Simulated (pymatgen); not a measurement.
# X-ray and neutron powder patterns of CO₂

CO₂ (space group P4₂/mnm, No. 136); a = 3.516 Å and c = 4.104 Å. Both patterns were computed from this one structure by kinematic theory, for X-rays of 0.5 Å and neutrons of 1 Å (nuclear scattering alone). The axis d doesn’t depend on the wavelength, so lines of the same planes stand at the same place.

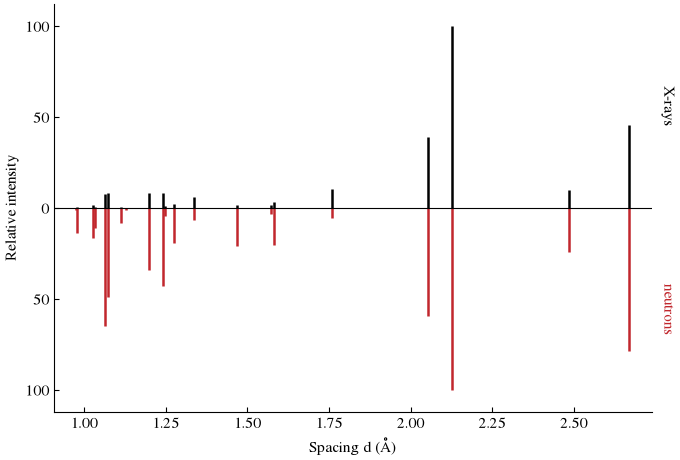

(111), at d = 2.127 Å, is the strongest line with both in the range shown. (222) goes from 8 % with X-rays to 65 % with neutrons. X-rays scatter from electrons, so O with 8 of them outweighs C with 6, and the atoms' scattering falls off towards small d. Neutrons scatter from nuclei, without such a fall-off, and with scattering lengths that have nothing to do with the number of electrons: 5.8 fm for O and 6.6 fm for C. The X-ray pattern was computed with B factors of 0.7 to 0.8 Å², the neutron pattern with the atoms at rest. Both patterns are scaled to their strongest line in the range shown; lines under about 1 % are missing.

Run times and hardware (pymatgen, CO2), all on 1 thread of Intel Xeon Platinum 8488C (Sapphire Rapids), shared host:

| run | wall time |
| --- | --- |
| X-ray powder pattern | 2.4 s |
| neutron powder pattern | 2.3 s |
